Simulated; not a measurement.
# A sum rule for BAs

BAs, cubic, space group F4̄3m (No. 216), a = 4.777 Å. The response was computed with PBE and spin–orbit coupling, from independent transitions between the bands, on a mesh of 10 × 10 × 10 k-points, with Gaussian lines of 0.25 eV full width.

All transitions between bands add to the electrons' share of the dielectric constant, ε∞, each weighted by the inverse of its energy.

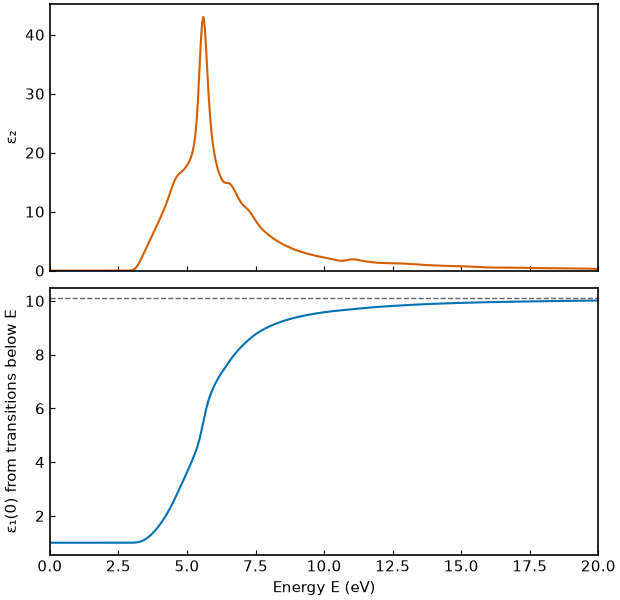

The lower curve adds up the transitions by ε₁(0) = 1 + (2/π) ∫ ε₂(E)/E dE, from zero to the energy on the axis. The dashed line marks where the run's own curve of ε₁ starts, 10.10. Half of what exceeds 1 is reached at 5.6 eV; transitions above 8 eV add 1.06. The integral ends at 10.01, within one per cent of that line. Weighted with E instead of 1/E, the same integral counts electrons: up to 20 eV it comes to 7.3 electrons for each BAs.

Local fields, left out here, as a rule lower ε∞. Excitons are missing, so measured absorption is stronger near its onset. Since PBE tends to underestimate gaps, a measured ε∞ is probably lower.

Measured cost: 18 s on 4 threads of Intel Xeon Platinum 8488C (Sapphire Rapids), shared host (SCF and optical response, PBE, spin-orbit, BAs, 2 atoms, k-mesh 8×8×8, cutoff 420 eV, dense mesh 10×10×10).
